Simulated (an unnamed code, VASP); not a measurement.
**SrMn2As2 in two plane-wave programs**

Wanted: the spread between two codes on one cell, functional and k mesh.

Calculated with the unnamed code; plane waves, with VASP 6.6.1 beside it; single point at HSE06.

## 1. The starting structure

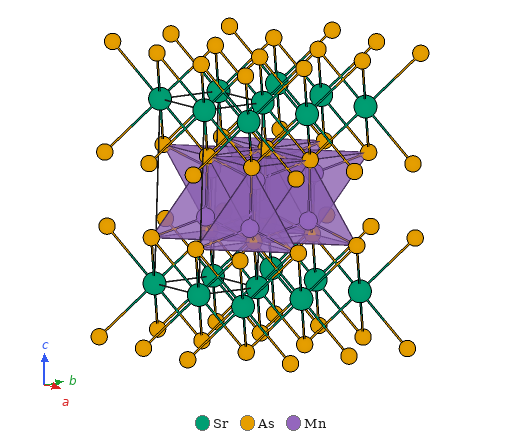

The cell as given, slightly off an axis (strontium teal, arsenic orange, manganese purple). 2×2×1 cells are drawn. Some periodic images of atoms are drawn too.

## 2. VASP: single point, HSE06

A single point gives forces, pressure and levels at one fixed geometry, so differences don't come from the geometry; what else differs is listed under the comparison.

Lines of VASP's logs that name or quote its potential files are left out.

Input file INCAR:

```
SYSTEM = SrMn2As2
PREC = Accurate
ENCUT = 400
EDIFF = 1E-06
NELM = 150
ISMEAR = 1
SIGMA = 0.1
LREAL = .FALSE.
ALGO = Normal
LHFCALC = .TRUE.
AEXX = 0.25
GGA = PE
HFSCREEN = 0.2
LASPH = .TRUE.
NBANDS = 31
ISPIN = 2
MAGMOM = 0 0 0 4 -4
LMAXMIX = 4
PRECFOCK = Fast
LORBIT = 11
LWAVE = .FALSE.
LCHARG = .FALSE.
KPAR = 4
```

Input file POSCAR:

```
SrMn2As2
1.0
    4.0763099881      0.0000000000      0.0000000000
   -2.0381549941      3.5301880034      0.0000000000
    0.0000000000      0.0000000000      7.3514670000
Sr As Mn
1 2 2
Direct
    0.0000000000      0.0000000000      0.0000000000
    0.3333333333      0.6666666667      0.2820430000
    0.6666666667      0.3333333333      0.7179570000
    0.3333333333      0.6666666667      0.6123170000
    0.6666666667      0.3333333333      0.3876830000
```

Input file KPOINTS:

```
Automatic mesh
0
Gamma
5 5 3
0 0 0
```

PAW data sets: Sr_sv, As and Mn_pv (PBE family, release 64).

Started as:

```bash
$ mpirun -np 4 vasp_std
```

Numbers of over 12 decimals in the logs are rounded to 6 here.

The program printed:

```text
[banner, memory and clock lines left out]
running    4 mpi-ranks, on    1 nodes
 distrk:  each k-point on    1 cores,    4 groups
 distr:  one band on    1 cores,    1 groups

 POSCAR found type information on POSCAR SrAsMn
 POSCAR found :  3 types and       5 ions
 LDA part: xc-table for (Slater+PW92), standard interpolation
 found WAVECAR, reading the header
 POSCAR, INCAR and KPOINTS ok, starting setup
 FFT: planning ... GRIDC
 FFT: planning ... GRID_SOFT
 FFT: planning ... GRID
 reading WAVECAR
 the WAVECAR file was read successfully
 initial charge from wavefunction
 entering main loop
       N       E                     dE             d eps       ncg     rms          rms(c)
DAV:   1    -0.425151689049E+02   -0.42515E+02   -0.26517E+00  1818   0.188E+01    0.781E+00
DAV:   2    -0.430489235325E+02   -0.53375E+00   -0.12020E+00  1869   0.928E+00    0.553E+00
DAV:   3    -0.431070624386E+02   -0.58139E-01   -0.27084E-01  1789   0.305E+00    0.348E+00
DAV:   4    -0.431053437386E+02    0.17187E-02   -0.33651E-02  1883   0.105E+00    0.205E+00
DAV:   5    -0.431053762117E+02   -0.32473E-04   -0.98091E-03  1728   0.575E-01    0.118E+00
DAV:   6    -0.431053127274E+02    0.63484E-04   -0.12630E-03  1947   0.201E-01    0.679E-01
DAV:   7    -0.431052334743E+02    0.79253E-04   -0.27307E-04  1822   0.124E-01    0.393E-01
DAV:   8    -0.431051985099E+02    0.34964E-04   -0.63448E-05  2007   0.457E-02    0.223E-01
DAV:   9    -0.431051873806E+02    0.11129E-04   -0.16538E-05  1893   0.223E-02    0.129E-01
DAV:  10    -0.431051849915E+02    0.23891E-05   -0.39894E-06  1636   0.116E-02    0.745E-02
DAV:  11    -0.431051843420E+02    0.64947E-06   -0.12123E-06  1251   0.815E-03
   1 F= -.43105184E+02 E0= -.43105244E+02  d E =0.179448E-03  mag=     0.0000
```

OUTCAR, selected parts (step 2):

```text
ion  position               nearest neighbor table
   1  0.000  0.000  0.000-   2 3.14   3 3.14   3 3.14   2 3.14   3 3.14   2 3.14   4 3.70   5 3.70
                             5 3.70   4 3.70   4 3.70   5 3.70
   2  0.333  0.667  0.282-   4 2.43   5 2.48   5 2.48   5 2.48   1 3.14   1 3.14   1 3.14
   3  0.667  0.333  0.718-   5 2.43   4 2.48   4 2.48   4 2.48   1 3.14   1 3.14   1 3.14
   4  0.333  0.667  0.612-   2 2.43   3 2.48   3 2.48   3 2.48   5 2.88   5 2.88   5 2.88   1 3.70
                             1 3.70   1 3.70
   5  0.667  0.333  0.388-   3 2.43   2 2.48   2 2.48   2 2.48   4 2.88   4 2.88   4 2.88   1 3.70
                             1 3.70   1 3.70

  LATTYP: Found a hexagonal cell.
 ALAT       =     4.0763099881
 C/A-ratio  =     1.8034612239

 Subroutine GETGRP returns: Found 12 space group operations
 (whereof 12 operations were pure point group operations)

The static configuration has the point symmetry D_3d.

 Found     12 irreducible k-points:

   k-points           NKPTS =     12   k-points in BZ     NKDIM =     75   number of bands    NBANDS=     31

   dimension x,y,z NGX =    28 NGY =   28 NGZ =   48
   dimension x,y,z NGXF=    56 NGYF=   56 NGZF=   96

   ENCUT  =  400.0 eV  29.40 Ry    5.42 a.u.   6.65  6.65 11.99*2*pi/ulx,y,z

   NELECT =      46.0000    total number of electrons

 k-points in reciprocal lattice and weights: Automatic mesh
   0.00000000  0.00000000  0.00000000       0.013
   0.20000000  0.00000000  0.00000000       0.080
   0.40000000  0.00000000  0.00000000       0.080
   0.20000000  0.20000000  0.00000000       0.080
   0.40000000  0.20000000  0.00000000       0.080
   0.00000000  0.00000000  0.33333333       0.027
   0.20000000  0.00000000  0.33333333       0.080
   0.00000000  0.20000000  0.33333333       0.080
   0.40000000  0.00000000  0.33333333       0.080
   0.00000000  0.40000000  0.33333333       0.080
   0.20000000  0.20000000  0.33333333       0.160
   0.40000000  0.20000000  0.33333333       0.160

  exchange ACFDT corr.  =         0.00000000  see jH, gK, PRB 81, 115126

 average (electrostatic) potential at core
       1 -31.7581       2 -44.8499       3 -44.8499       4 -63.0551       5 -63.0551

 E-fermi :   5.3933

 spin component 1
 k-point     1 :       0.0000    0.0000    0.0000
  band No.  band energies     occupation
    ...
     19       2.8936      1.00000
     20       2.8936      1.00000
     21       4.0630      1.00000
     22       5.3103      0.99749
     23       5.3103      0.99748
     24       6.8703     -0.00000
     25       7.4422      0.00000
     26       7.4422      0.00000
     27       7.9233      0.00000
     28       8.7383      0.00000
    ...

 k-point     2 :       0.2000    0.0000    0.0000
  band No.  band energies     occupation
    ...
     19       1.9826      1.00000
     20       2.8358      1.00000
     21       3.3027      1.00000
     22       3.8773      1.00000
     23       4.5165      1.00000
     24       6.4140     -0.00000
     25       7.6668      0.00000
     26       7.7125      0.00000
     27       8.2256      0.00000
     28       8.8562      0.00000
    ...

 k-point     3 :       0.4000    0.0000    0.0000
  band No.  band energies     occupation
    ...
     19       1.2655      1.00000
     20       1.9525      1.00000
     21       2.7087      1.00000
     22       3.0913      1.00000
     23       3.5087      1.00000
     24       5.7990     -0.00000
     25       7.5000      0.00000
     26       7.7916      0.00000
     27       8.0221      0.00000
     28       8.5120      0.00000
    ...

 k-point     4 :       0.2000    0.2000    0.0000
  band No.  band energies     occupation
    ...
     19       1.4327      1.00000
     20       1.8725      1.00000
     21       2.4128      1.00000
     22       2.9986      1.00000
     23       3.6757      1.00000
     24       6.3421     -0.00000
     25       7.6839      0.00000
     26       7.7345      0.00000
     27       7.9120      0.00000
     28       8.5456      0.00000
    ...

 k-point     5 :       0.4000    0.2000    0.0000
  band No.  band energies     occupation
    ...
     19       1.1660      1.00000
     20       1.7206      1.00000
     21       2.2781      1.00000
     22       2.6814      1.00000
     23       2.9444      1.00000
     24       6.4087     -0.00000
     25       7.3444     -0.00000
     26       7.5836      0.00000
     27       8.0680      0.00000
     28       8.4045      0.00000
    ...

 k-point     6 :       0.0000    0.0000    0.3333
  band No.  band energies     occupation
    ...
     19       2.9601      1.00000
     20       2.9601      1.00000
     21       3.0819      1.00000
     22       5.1452      1.00126
     23       5.1452      1.00126
     24       7.0654     -0.00000
     25       7.5264      0.00000
     26       7.5264      0.00000
     27       8.5564      0.00000
     28       8.9025      0.00000
    ...

  energy-cutoff  :      400.00
  volume of cell :      105.79
      direct lattice vectors                 reciprocal lattice vectors
     4.076309988  0.000000000  0.000000000     0.245319910  0.141635516  0.000000000
    -2.038154994  3.530188003  0.000000000     0.000000000  0.283271032  0.000000000
     0.000000000  0.000000000  7.351467000     0.000000000  0.000000000  0.136027272

 POSITION                                       TOTAL-FORCE (eV/Angst)
 -----------------------------------------------------------------------------------
      0.00000      0.00000      0.00000        -0.000000      0.000000     -0.000000
     -0.00000      2.35346      2.07343        -0.000000     -0.000000     -1.442036
      2.03815      1.17673      5.27804        -0.000000      0.000000      1.442036
     -0.00000      2.35346      4.50143         0.000000     -0.000000      0.302965
      2.03815      1.17673      2.85004        -0.000000      0.000000     -0.302965
 -----------------------------------------------------------------------------------
    total drift:                               -0.000003      0.000001     -0.000000

  FREE ENERGIE OF THE ION-ELECTRON SYSTEM (eV)
  ---------------------------------------------------
  free  energy   TOTEN  =       -43.1051843420 eV

  energy  without entropy=      -43.1053637895  energy(sigma->0) =      -43.10524416

 total charge
# of ion       s       p       d       tot
------------------------------------------
    1        2.014   5.827   0.215   8.055
    2        1.210   1.768   0.030   3.008
    3        1.210   1.768   0.030   3.008
    4        0.309   6.292   4.934  11.535
    5        0.309   6.292   4.934  11.535
--------------------------------------------------
tot          5.052  21.947  10.143  37.142

 magnetization (x)
# of ion       s       p       d       tot
------------------------------------------
    1        0.000   0.000   0.000   0.000
    2        0.001   0.014  -0.009   0.006
    3       -0.001  -0.014   0.009  -0.006
    4        0.049   0.070   4.083   4.202
    5       -0.049  -0.070  -4.083  -4.202
--------------------------------------------------
tot          0.000   0.000  -0.000  -0.000

[... 1 further part left out ...]
```

(Part 1 of 2 ends here.)

[Lines on the potential files, build, host, timing and source positions are cut from VASP's logs without a mark.]

[Logs are printed without paths, hosts, clocks, repeated set-up lines and the standing remarks that a program may print on its own settings, such as how far it seeks lower states.]

[Hosts, paths, dates, database ids (printed as entryN), source tags and the programs' standing remarks are cut or masked in the printed files.]
